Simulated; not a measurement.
## S_O (+1) in a 72-atom cell of SiO2 (P3_121)

Aim: the structure, spin and electronic states of S_O in SiO2 (P3_121) with charge +1. The model is a cell of 72 host atoms with 1 O taken out and 1 S put in.

Program: an electronic-structure code. Level of theory: plane-wave PAW DFT, r2SCAN; relaxation and single points of a defect supercell at fixed charge in a uniform background. Results are calculated unless marked as measured.

## 1. The starting structure

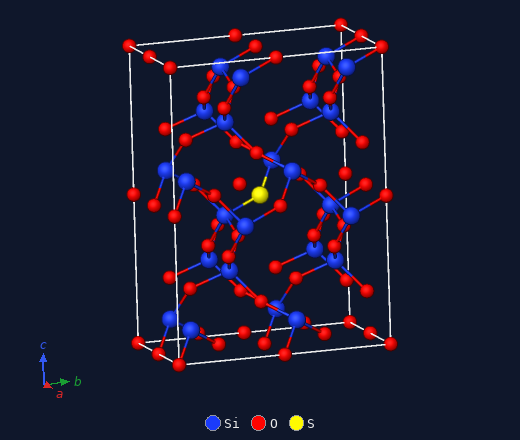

The starting structure, seen slightly off an axis (silicon blue, oxygen red, sulfur yellow). Bonds to atoms that aren't drawn are left out. Some periodic images of atoms are drawn too.

The cell holds 72 atoms: 24 Si, 47 O and 1 S. Cell: a = 9.842 Å, b = 9.842 Å, c = 10.833 Å, α = 90.0°, β = 90.0°, γ = 120.0°. It derives from SiO2 (space group P3_121). Nearest the centre at fractional (0.293, 0.428, 0.559): S14 at 0.00 Å, Si10 at 1.61 Å, Si30 at 1.62 Å, O16 at 2.62 Å, O34 at 2.62 Å, O9 at 2.62 Å, O35 at 2.64 Å, O4 at 2.65 Å. The cell carries charge +1.

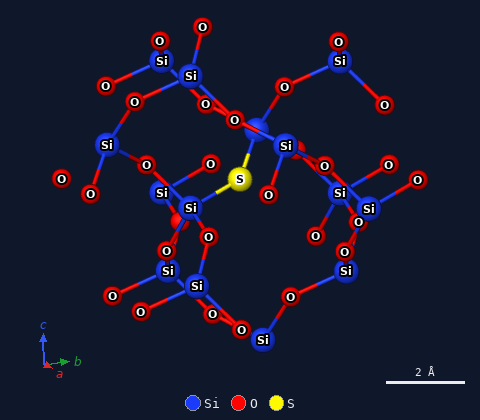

The atoms within 5 Å of the centre. Bonds to atoms that aren't drawn are left out.

As a file:

```xyz
72
Lattice="9.8422 0.0000 0.0000 -4.9211 8.5236 0.0000 0.0000 0.0000 10.8331" Properties=species:S:1:pos:R:3 pbc="T T T"
Si    1.3066    2.2631    0.0000
Si   -1.1539    1.9987    3.6110
Si    2.3079    0.0000    1.8055
O     0.3072    1.7610    4.2497
O     0.7818    3.6474    0.6387
O    -1.0891    3.1152    2.4442
O     1.3715    1.1466    1.1668
O     3.2424    0.6144    2.9723
O     2.7678    2.5008    4.7778
Si    1.3066    2.2631    5.4165
Si   -1.1539    1.9987    9.0276
Si    2.3079    0.0000    7.2220
O     0.3072    1.7610    9.6663
S     0.7818    3.6474    6.0552
O    -1.0891    3.1152    7.8608
O     1.3715    1.1466    6.5833
O     3.2424    0.6144    8.3889
O     2.7678    2.5008   10.1944
Si   -1.1539    6.5249    0.0000
Si   -3.6145    6.2605    3.6110
Si   -0.1527    4.2618    1.8055
O    -2.1533    6.0228    4.2497
O    -1.6787    7.9092    0.6387
O    -3.5496    7.3770    2.4442
O    -1.0891    5.4084    1.1668
O     0.7818    4.8762    2.9723
O     0.3072    6.7626    4.7778
Si   -1.1539    6.5249    5.4165
Si   -3.6145    6.2605    9.0276
Si   -0.1527    4.2618    7.2220
O    -2.1533    6.0228    9.6663
O    -1.6787    7.9092    6.0552
O    -3.5496    7.3770    7.8608
O    -1.0891    5.4084    6.5833
O     0.7818    4.8762    8.3889
O     0.3072    6.7626   10.1944
Si    6.2277    2.2631    0.0000
Si    3.7672    1.9987    3.6110
Si    7.2290    0.0000    1.8055
O     5.2283    1.7610    4.2497
O     5.7029    3.6474    0.6387
O     3.8320    3.1152    2.4442
O     6.2926    1.1466    1.1668
O     8.1635    0.6144    2.9723
O     7.6889    2.5008    4.7778
Si    6.2277    2.2631    5.4165
Si    3.7672    1.9987    9.0276
Si    7.2290    0.0000    7.2220
O     5.2283    1.7610    9.6663
O     5.7029    3.6474    6.0552
O     3.8320    3.1152    7.8608
O     6.2926    1.1466    6.5833
O     8.1635    0.6144    8.3889
O     7.6889    2.5008   10.1944
Si    3.7672    6.5249    0.0000
Si    1.3066    6.2605    3.6110
Si    4.7684    4.2618    1.8055
O     2.7678    6.0228    4.2497
O     3.2424    7.9092    0.6387
O     1.3715    7.3770    2.4442
O     3.8320    5.4084    1.1668
O     5.7029    4.8762    2.9723
O     5.2283    6.7626    4.7778
Si    3.7672    6.5249    5.4165
Si    1.3066    6.2605    9.0276
Si    4.7684    4.2618    7.2220
O     2.7678    6.0228    9.6663
O     3.2424    7.9092    6.0552
O     1.3715    7.3770    7.8608
O     3.8320    5.4084    6.5833
O     5.7029    4.8762    8.3889
O     5.2283    6.7626   10.1944
```

Known beforehand: the electronic dielectric constant, (2.49, 2.49, 2.52), and the static one, (4.64, 4.64, 4.86), computed on the host (DFPT, PBEsol, on the r2SCAN cell), and a cell off the functional's own equilibrium shifts the ionic part.

The cell's shortest repeat is 9.8 Å.

The total moment is held at 1 μB.

## 2. Relaxing the atoms, r2SCAN

Each atom starts 0.05 Å or so off its site in a random direction. Forces are taken at one point at (¼, ¼, ¼). The cell holds 1 electron fewer than the neutral one, with a uniform background that keeps it neutral on the whole. The electron count is odd, so at least one spin is unpaired; this run locks the moment at 1 μB.

qp1_M1.relax/input.yaml reads:

```yaml
crystal:
  lattice:
    - [4.92110207, 0.0, 0.0]
    - [-2.46055103, 4.2617994, 0.0]
    - [0.0, 0.0, 5.41653476]
  atoms:
    - { symbol: Si, position: [0.53102872, 0.53102872, 0.0] }
    - { symbol: Si, position: [0.0, 0.46897128, 0.66666667] }
    - { symbol: Si, position: [0.46897128, 0.0, 0.33333333] }
    - { symbol: O, position: [0.26903805, 0.413213, 0.78458424] }
    - { symbol: O, position: [0.586787, 0.85582505, 0.11791757] }
    - { symbol: O, position: [0.14417495, 0.73096195, 0.4512509] }
    - { symbol: O, position: [0.413213, 0.26903805, 0.21541576] }
    - { symbol: O, position: [0.73096195, 0.14417495, 0.5487491] }
    - { symbol: O, position: [0.85582505, 0.586787, 0.88208243] }
  supercell: [2, 2, 2]
  defects: [{ substitution: { at: 13, symbol: S } }]
total_charge: 1
basis:
  ecutwfc: 500
  xc_grid: 2
hamiltonian:
  xc: r2scan
  pseudopotentials: { kind: paw, paw: { folder: soft_1 } }
kpoints:
  mp_grid: { grid: [1, 1, 1], shift: [0.25, 0.25, 0.25] }
magnetization:
  spin_polarized: true
  initial_magnetization: 1
  spin_locking: { lock_magnetization: hard }
scf:
  occupations: { method: fixed }
  max_iter: 100
output:
  forces: true
  charged_corrections: { epsilon: [2.49, 2.49, 2.52], static_epsilon: [4.64, 4.64, 4.86] }
relax:
  f_tol: 0.02
  max_steps: 80
  random_displacement: { amplitude: 0.05, seed: 2833 }
checkpoint:
  write: "../qp1_M1.relax.run"
  compress: false
  write_wavefunctions: true
  write_every: 100000
```

Started as:

```sh
> dft run input.yaml --threads 4 --pin off --max-ram 7536MiB --backend cpu --events-out ev --progress --plain --runs-dir out
```

Numbers of over 12 decimals in the logs are rounded to 6 here.

What it wrote:

```text
[... repeated set-up lines and file paths are left out, and long positions are rounded to six places ...]
Warning: This run holds its total moment fixed (magnetization.spin_locking.lock_magnetization: hard) and mixes its density by anderson or broyden (scf.mixing.algorithm, typed or taken by auto). [...]
Engine: dft, aarch64-unknown-linux-gnu
Pseudopotentials: kind: paw
Pseudopotential: Si, paw, valence charge 4, recommended cutoff 500 eV (meta_gga), soft_1/Si.paw
Pseudopotential: O, paw, valence charge 6, recommended cutoff 500 eV (meta_gga), soft_1/O.paw
Pseudopotential: S, paw, valence charge 6, recommended cutoff 500 eV (meta_gga), soft_1/S.paw
Functional definition: r2SCAN
  parameter k0 = 0.174
  parameter k1 = 0.065
  parameter a1 = 4.9479
  exchange = r2scan_x(k0 = k0, k1 = k1, a1 = a1)
  correlation = r2scan_c
Crystal: 72 atoms, lattice volume = 908.797 Å³
Basis set: ecut = 500 eV, 23025 PW (Γ), exchange–correlation on 144×144×160 points (8 copies of the dense FFT grid, shifted against one another)
Bands: 264, of which v1, the nominal top of the filled ones, is band 192 counted from 1 (191 counted from 0)
Symmetry: 1 space group operations
k-points: 1
Non-local potential: Si, projectors of the file, l = 0: 2, l = 1: 2, l = 2: 1
Non-local potential: O, projectors of the file, l = 0: 2, l = 1: 2, l = 2: 1
Non-local potential: S, projectors of the file, l = 0: 2, l = 1: 2, l = 2: 1
PAW form: soft (Blöchl's): semilocal exchange-correlation on the pseudo side does not see the compensation charge
PAW frozen core: Si, regenerated for the run's functional (the file was generated under x = pbe(κ = 0.804, μ = 0.219515), c = pbe(β = 0.066725))
PAW frozen core: O, regenerated for the run's functional (the file was generated under x = pbe(κ = 0.804, μ = 0.219515), c = pbe(β = 0.066725))
PAW frozen core: S, regenerated for the run's functional (the file was generated under x = pbe(κ = 0.804, μ = 0.219515), c = pbe(β = 0.066725))
PAW one-centre angular grid: Si, 302 points (default); XC on 160 Gauss nodes
PAW one-centre angular grid: O, 302 points (default); XC on 160 Gauss nodes
PAW one-centre angular grid: S, 302 points (default); XC on 160 Gauss nodes
Initial density: superposition of atomic densities (chi_scale 0.1, normalization cell, long waves kept (reshape's long-wave potential 0.21 eV rms))
Starting moments: Σ|m| = 1 μB on 72 of 72 sites
Initial wavefunctions: pseudopotential atomic-orbital guess
Functional: x = r2scan, c = r2scan; τ floored in thin density (d = 2e-4 eV/Å³)
SCF iter   1: F=—  HF=-43080.628839 eV  |F-HF|=—  |Δ(HF+E_count)|=         —  Δρ=6.72e-2 (↑6.72e-2 ↓6.64e-2)  dr2=1.48e2  dr2_τ=4.16e0  dr2_m=7.08e-2  M=1.000 μB ∫|m|=1.016 μB  β_m=1.20  ethr=3.10e-3  ⟨swp⟩=8.0  Hψ=2056  notcnv=0  defer=136
preconditioner: auto → Resta (q_TF=auto, 2.362 Å⁻¹)  ε∞=2.6  [insulator: Δε(μ)=0.020 eV  Ē_g=19.082 eV  n_scr=212 (ndim 8)  ℏωp=24.1 eV  f_vac=0.003  ε∞_Penn≈2.6]
spin=Collinear: Resta preconditioning applied to the charge; magnetization (m = ρ↑ − ρ↓) channel mixes plain (no charge-response kernel on spin).
SCF iter   2: F=—  HF=-43050.817587 eV  |F-HF|=—  |Δ(HF+E_count)|=    2.98e1  Δρ=3.35e-2 (↑3.28e-2 ↓3.35e-2)  dr2=3.76e1  dr2_τ=4.49e-1  dr2_m=1.46e-1  M=1.000 μB ∫|m|=1.189 μB  β_m=1.20  ethr=3.10e-3  ⟨swp⟩=3.0  Hψ=947  notcnv=0  defer=140  κ⁻¹=1.0e0(r=1)
SCF iter   3: F=—  HF=-43047.637141 eV  |F-HF|=—  |Δ(HF+E_count)|=    3.18e0  Δρ=1.84e-2 (↑1.69e-2 ↓1.84e-2)  dr2=5.69e0  dr2_τ=1.15e-1  dr2_m=2.58e-1  M=1.000 μB ∫|m|=1.266 μB  β_m=1.20  ethr=3.10e-3  ⟨swp⟩=4.0  Hψ=805  notcnv=0  defer=139  κ⁻¹=1.0e-1(r=2)
SCF iter   4: F=—  HF=-43048.200160 eV  |F-HF|=—  |Δ(HF+E_count)|=   5.63e-1  Δρ=1.26e-2 (↑1.18e-2 ↓1.26e-2)  dr2=2.54e0  dr2_τ=5.60e-2  dr2_m=5.69e-2  M=1.000 μB ∫|m|=1.234 μB  β_m=1.20  ethr=1.48e-3  ⟨swp⟩=2.0  Hψ=697  notcnv=0  defer=141  κ⁻¹=2.2e-2(r=3)
SCF iter   5: F=—  HF=-43048.384998 eV  |F-HF|=—  |Δ(HF+E_count)|=   1.85e-1  Δρ=7.92e-3 (↑7.00e-3 ↓7.92e-3)  dr2=8.58e-1  dr2_τ=2.65e-2  dr2_m=6.14e-2  M=1.000 μB ∫|m|=1.202 μB  β_m=1.20  ethr=6.64e-4  ⟨swp⟩=2.5  Hψ=694  notcnv=0  defer=141  κ⁻¹=1.8e-2(r=4)
SCF iter   6: F=—  HF=-43048.558938 eV  |F-HF|=—  |Δ(HF+E_count)|=   1.74e-1  Δρ=3.85e-3 (↑2.55e-3 ↓3.85e-3)  dr2=2.48e-1  dr2_τ=5.09e-3  dr2_m=1.80e-2  M=1.000 μB ∫|m|=1.185 μB  β_m=1.20  ethr=2.24e-4  ⟨swp⟩=3.0  Hψ=404  notcnv=0  defer=141  κ⁻¹=2.8e-3(r=5)
SCF iter   7: F=—  HF=-43048.583951 eV  |F-HF|=—  |Δ(HF+E_count)|=   2.50e-2  Δρ=1.65e-3 (↑9.64e-4 ↓1.65e-3)  dr2=5.56e-2  dr2_τ=8.52e-4  dr2_m=3.74e-3  M=1.000 μB ∫|m|=1.171 μB  β_m=1.20  ethr=6.47e-5  ⟨swp⟩=2.5  Hψ=766  notcnv=0  defer=141  κ⁻¹=4.9e-4(r=6)
SCF iter   8: F=—  HF=-43048.597366 eV  |F-HF|=—  |Δ(HF+E_count)|=   1.34e-2  Δρ=3.96e-3 (↑5.96e-4 ↓3.96e-3)  dr2=2.08e-1  dr2_τ=3.37e-3  dr2_m=3.27e-2  M=1.000 μB ∫|m|=1.183 μB  β_m=1.20  ethr=1.45e-5  ⟨swp⟩=3.0  Hψ=703  notcnv=0  defer=141  κ⁻¹=2.5e-4(r=7)
SCF iter   9: F=—  HF=-43048.593251 eV  |F-HF|=—  |Δ(HF+E_count)|=   4.12e-3  Δρ=9.28e-4 (↑5.43e-4 ↓9.28e-4)  dr2=1.29e-2  dr2_τ=2.86e-4  dr2_m=1.22e-3  M=1.000 μB ∫|m|=1.167 μB  β_m=1.20  ethr=1.45e-5  ⟨swp⟩=2.5  Hψ=622  notcnv=0  defer=141  κ⁻¹=6.0e-5(r=8)
SCF iter  10: F=—  HF=-43048.595803 eV  |F-HF|=—  |Δ(HF+E_count)|=   2.55e-3  Δρ=5.04e-4 (↑4.09e-4 ↓5.04e-4)  dr2=5.24e-3  dr2_τ=1.16e-4  dr2_m=2.25e-4  M=1.000 μB ∫|m|=1.169 μB  β_m=1.20  ethr=3.37e-6  ⟨swp⟩=2.5  Hψ=692  notcnv=0  defer=141  κ⁻¹=6.5e-5(r=8)
SCF iter  11: F=—  HF=-43048.598567 eV  |F-HF|=—  |Δ(HF+E_count)|=   2.76e-3  Δρ=4.96e-4 (↑2.24e-4 ↓4.96e-4)  dr2=3.53e-3  dr2_τ=7.65e-5  dr2_m=4.77e-4  M=1.000 μB ∫|m|=1.167 μB  β_m=1.20  ethr=1.37e-6  ⟨swp⟩=2.5  Hψ=758  notcnv=0  defer=141  κ⁻¹=5.9e-4(r=8)
SCF iter  12: F=—  HF=-43048.599210 eV  |F-HF|=—  |Δ(HF+E_count)|=   6.43e-4  Δρ=1.68e-4 (↑1.10e-4 ↓1.68e-4)  dr2=5.23e-4  dr2_τ=9.39e-6  dr2_m=3.67e-5  M=1.000 μB ∫|m|=1.167 μB  β_m=1.20  ethr=9.23e-7  ⟨swp⟩=2.0  Hψ=569  notcnv=0  defer=141  κ⁻¹=1.5e-4(r=8)
SCF iter  13: F=—  HF=-43048.599443 eV  |F-HF|=—  |Δ(HF+E_count)|=   2.33e-4  Δρ=1.10e-4 (↑4.71e-5 ↓1.10e-4)  dr2=2.14e-4  dr2_τ=3.36e-6  dr2_m=1.88e-5  M=1.000 μB ∫|m|=1.167 μB  β_m=1.20  ethr=1.37e-7  ⟨swp⟩=2.5  Hψ=781  notcnv=0  defer=141  κ⁻¹=9.6e-5(r=8)
SCF iter  14: F=—  HF=-43048.599471 eV  |F-HF|=—  |Δ(HF+E_count)|=   2.78e-5  Δρ=4.83e-5 (↑2.95e-5 ↓4.83e-5)  dr2=4.50e-5  dr2_τ=8.12e-7  dr2_m=3.59e-6  M=1.000 μB ∫|m|=1.167 μB  β_m=1.20  ethr=5.60e-8  ⟨swp⟩=1.5  Hψ=542  notcnv=0  defer=141  κ⁻¹=3.1e-5(r=8)
[...]
SCF iter   2: F=—  HF=-43061.351242 eV  |F-HF|=—  |Δ(HF+E_count)|=   2.23e-3  Δρ=2.69e-4 (↑2.66e-4 ↓2.69e-4)  dr2=1.97e-3  dr2_τ=1.59e-5  dr2_m=1.80e-6  M=1.000 μB ∫|m|=1.151 μB  β_m=1.20  ethr=7.86e-7  ⟨swp⟩=2.5  Hψ=920  notcnv=0  defer=141  κ⁻¹=1.0e0(r=1)
SCF iter   3: F=—  HF=-43061.350759 eV  |F-HF|=—  |Δ(HF+E_count)|=   4.83e-4  Δρ=1.09e-4 (↑1.09e-4 ↓1.08e-4)  dr2=2.94e-4  dr2_τ=7.91e-6  dr2_m=5.53e-7  M=1.000 μB ∫|m|=1.151 μB  β_m=1.20  ethr=5.14e-7  ⟨swp⟩=2.0  Hψ=682  notcnv=0  defer=141  κ⁻¹=8.1e-2(r=2)
SCF iter   4: F=—  HF=-43061.350787 eV  |F-HF|=—  |Δ(HF+E_count)|=   2.83e-5  Δρ=4.84e-5 (↑4.84e-5 ↓4.76e-5)  dr2=3.30e-5  dr2_τ=7.48e-7  dr2_m=2.22e-7  M=1.000 μB ∫|m|=1.151 μB  β_m=1.20  ethr=7.67e-8  ⟨swp⟩=2.0  Hψ=739  notcnv=0  defer=134  κ⁻¹=8.4e-4(r=3)
SCF iter   5: F=—  HF=-43061.351528 eV  |F-HF|=—  |Δ(HF+E_count)|=   7.40e-4  Δρ=2.08e-5 (↑2.08e-5 ↓2.08e-5)  dr2=6.66e-6  dr2_τ=1.98e-7  dr2_m=7.04e-8  M=1.000 μB ∫|m|=1.151 μB  β_m=1.20  ethr=8.62e-9  ⟨swp⟩=2.0  Hψ=579  notcnv=0  defer=132  κ⁻¹=3.5e-4(r=4)
SCF iter   6: F=—  HF=-43061.351530 eV  |F-HF|=—  |Δ(HF+E_count)|=   2.54e-6  Δρ=6.91e-6 (↑6.91e-6 ↓5.81e-6)  dr2=9.40e-7  dr2_τ=1.87e-8  dr2_m=2.32e-8  M=1.000 μB ∫|m|=1.151 μB  β_m=1.20  ethr=1.74e-9  ⟨swp⟩=2.0  Hψ=666  notcnv=0  defer=132  κ⁻¹=7.6e-5(r=5)
SCF iter   7: F=—  HF=-43061.351531 eV  |F-HF|=—  |Δ(HF+E_count)|=   5.21e-7  Δρ=2.67e-6 (↑2.67e-6 ↓2.55e-6)  dr2=1.68e-7  dr2_τ=4.53e-9  dr2_m=4.06e-9  M=1.000 μB ∫|m|=1.151 μB  β_m=1.20  ethr=2.45e-10  ⟨swp⟩=2.0  Hψ=685  notcnv=0  defer=132  κ⁻¹=1.4e-5(r=6)
SCF iter   8: F=-43061.351531 eV  HF=-43061.351531 eV  |F-HF|=5.55e-8  |Δ(HF+E_count)|=   1.93e-7  Δρ=1.69e-6 (↑1.63e-6 ↓1.69e-6)  dr2=5.58e-8  dr2_τ=1.36e-9  dr2_m=4.16e-10  M=1.000 μB ∫|m|=1.151 μB  ethr=2.61e-11  ⟨swp⟩=4.0  Hψ=1577  notcnv=0
SCF 9 converged in 8 iterations: F = -43061.351531 eV  dr2 = 5.58e-8
relax step   9: F+E_penalty+E_count = -43061.35153103 eV  Δ(F+E_penalty+E_count) = -5.728e-4 eV  max|allowed force component| = 1.434e-2 eV/Å  Δτ_max = 0.0137 Å  (8 SCF iters, accepted)
NSCF: frozen V_eff on 1 k-points
the band table was solved once a step of the walk had ended and its energy, with any forces and stress, was formed, with the checks that follow a solve (2916 applications of the Hamiltonian). They found nothing against the state; [...]
iter 1 solved again at ethr=1.46e-11 eV; its pass at ethr=3.10e-3 eV (dr2=5.59e-8 eV) is discarded
SCF iter   1: F=—  HF=-43061.351531 eV  |F-HF|=—  |Δ(HF+E_count)|=         —  Δρ=1.69e-6 (↑1.63e-6 ↓1.69e-6)  dr2=5.58e-8  dr2_τ=1.36e-9  dr2_m=4.21e-10  M=1.000 μB ∫|m|=1.151 μB  β_m=1.20  ethr=1.46e-11  ⟨swp⟩=1.0  Hψ=1468  notcnv=0
SCF iter   2: F=-43061.351531 eV  HF=-43061.351531 eV  |F-HF|=3.47e-8  |Δ(HF+E_count)|=   2.57e-8  Δρ=1.23e-6 (↑1.21e-6 ↓1.23e-6)  dr2=3.30e-8  dr2_τ=7.35e-10  dr2_m=5.37e-11  M=1.000 μB ∫|m|=1.151 μB  ethr=1.46e-11  ⟨swp⟩=3.0  Hψ=1108  notcnv=0
SCF 10 converged in 2 iterations: F = -43061.351531 eV  dr2 = 3.30e-8
NSCF: frozen V_eff on 1 k-points
the band table was solved once a step of the walk had ended and its energy, with any forces and stress, was formed, with the checks that follow a solve (1863 applications of the Hamiltonian). They found nothing against the state; [...]
SCF converged after 2 iterations
Stability not checked: this state was not tested for a lower state beside it, because the mixer in use, unlike msr1, does not test its closes by its own steps (another_mixer; see scf.mixing.algorithm and scf.lower_state_search)
Magnetization: 1.0000 μB (192.0000 up, 191.0000 down)
Absolute magnetization: 1.1504 μB (∫|ρ↑−ρ↓|, with the PAW one-centre terms)
Spin contamination: 0.0066 ħ² per cell (⟨S²⟩ above its minimum at these occupations)
Per-site moments (μB) at R_I (Å): [(7.151280337851221e-6, 0.665501), (-0.000103784, 0.660910), (2.054169744266684e-8, 0.662943), [... 69 left out ...]
Free energy (F): -43061.351531 eV
Harris-Foulkes:  -43061.351531 eV  (|F-HF|=3.47e-8)
Internal energy: -43061.351531 eV  (E = F + TS)
E sigma→0 (E₀):  -43061.351531 eV
Fermi energy:    2.185469 (↑ 2.177723, ↓ 2.185469) eV
--- Per-component energies (eV) ---
  E_band       = -1866.193470
  E_kinetic    = 9321.800290
  E_local      = -23018.154006  (includes V_loc(G=0)·N_el)
  E_nonlocal   = 2971.446950
  E_hartree    = 8451.221256
  E_xc         = -4725.830775
  E_vxc        = -6196.810600  (∫ρ·V_xc dr)
  E_paw        = -20854.417552  (= ΣΔE_a)
  E_vpaw       = -2232.525028  (= ΣTr[D̂ρ^β])
  E_aug_tail   = 0.013280  (compensation charges beyond the density's cutoff)
  E_vtau       = 385.592912  (kinetic-family band-sum trace: ∫τ·v_τ [+ j·A + Jᵃ·Aᵃ] dr)
  E_ewald      = -15203.985581
  E_core_change = -3.445394  (= ΣΔE_core)
  E_smearing   = -0.000000  (= −TS)
  E_closure    = 0.000000  (closes the sum)
  E_deformation_potential = 11.996587  (in the stress; not in F)
  Σ components = -43061.351531   (vs F -43061.351531, Δ=0.00e0)
--- Forces (eV/Å), atoms counted from 1 ---
  atom   1  Si     0.00353981    -0.00229674     0.00413466
  atom   2  Si     0.00127615    -0.00206434    -0.00110583
  [... 1 atom left out ...]
  atom   4  O      0.00193076     0.00140052     0.00240605
  [... 4 atoms left out ...]
  atom   9  O     -0.00515931     0.00355977     0.00452874
  atom  10  Si     0.00329987    -0.01033765    -0.00401156
  [... 3 atoms left out ...]
  atom  14  S      0.00086115     0.00043889     0.01432449
  atom  15  O      0.00131874    -0.00315429    -0.00495153
  atom  16  O     -0.00671784     0.01011932    -0.00515237
  [... 9 atoms left out ...]
  atom  26  O      0.00009044    -0.00273399     0.00118137
  [... 3 atoms left out ...]
  atom  30  Si     0.00303604     0.00434983     0.00447312
  [... 3 atoms left out ...]
  atom  34  O      0.00048516     0.00214086    -0.00606381
  atom  35  O      0.00005328    -0.00187668    -0.00650342
  [... 37 atoms left out ...]
  max |Σ_I F_I| component: 2.66e-3 eV/Å
--- Charged-cell corrections in eV (Makov–Payne, q = +1.000 e, ε = [4.640, 4.640, 4.860]) ---
  F (periodic)     = -43061.351531  (uncorrected; the corrections below are reported, never added to it)
  E_corr1          = +0.447975  (monopole, q²α_M/2ε̄L, of the cell on which ε is isotropic)
  F Makov-Payne    = -43060.903557  (F + E_corr1; no measured alignment; for a localised charge, not one spread in a band: unchecked)
  no potential alignment in this run, which stands beside a crystal: run the host's input off dft write-host-input, and read the two finished runs by dft place-levels (neither reads a slab, a wire or a sheet, whose cell leaves a vacuum)
--- Band table (eV) ---
  k-point 0 ↑: bands = ["-18.0898", "-17.9537", "-17.8633", "-17.8130", [... 256 left out ...] "14.9891", "15.0401", "15.0818", "15.1358"]
  k-point 0 ↓: bands = ["-18.0717", "-17.9323", "-17.8551", "-17.8041", [... 256 left out ...] "15.0194", "15.0488", "15.0934", "15.1613"]
--- Relaxed structure (9 steps of the walk, 9 accepted, 0 SCFs on fresh bases) ---
  F+E_penalty+E_count = -43061.35153103 eV   max|allowed force component| = 1.434e-2 eV/Å
  atoms:
    - { symbol: Si, position: [0.268625, 0.273630, 0.002397] }
    - { symbol: Si, position: [-0.000771, 0.236379, 0.331154] }
    [... 1 atom left out ...]
    - { symbol: O, position: [0.134035, 0.203283, 0.386581] }
    [... 4 atoms left out ...]
    - { symbol: O, position: [0.417200, 0.245560, 0.438318] }
    - { symbol: Si, position: [0.260452, 0.233448, 0.490010] }
    [... 3 atoms left out ...]
    - { symbol: S, position: [0.363592, 0.476295, 0.546518] }
    - { symbol: O, position: [0.066799, 0.360929, 0.723600] }
    - { symbol: O, position: [0.193311, 0.126164, 0.610175] }
    [... 9 atoms left out ...]
    - { symbol: O, position: [0.366645, 0.577893, 0.278574] }
    [... 3 atoms left out ...]
    - { symbol: Si, position: [0.223350, 0.514178, 0.683025] }
    [... 3 atoms left out ...]
    - { symbol: O, position: [0.196081, 0.638474, 0.608693] }
    - { symbol: O, position: [0.351659, 0.579292, 0.790665] }
    [... 37 atoms left out ...]
```

Run time: 5.6 min. Hardware: 4 threads of Arm Neoverse V2, shared host; peak memory 3.6 GiB.

(Continued in part 2 of 2.)

[Logs are printed without paths, hosts, clocks, repeated set-up lines and the standing remarks that a program may print on its own settings, such as how far it seeks lower states.]

[Hosts, paths, dates, database ids (printed as entryN), source tags and the programs' standing remarks are cut or masked in the printed files.]

[A defect's name tells the site on which it was built; relaxed atoms can leave that site.]

[For some hosts the program warned that the k-mesh of the response run may be too coarse for force constants and the static dielectric constant; such warnings are not shown here.]
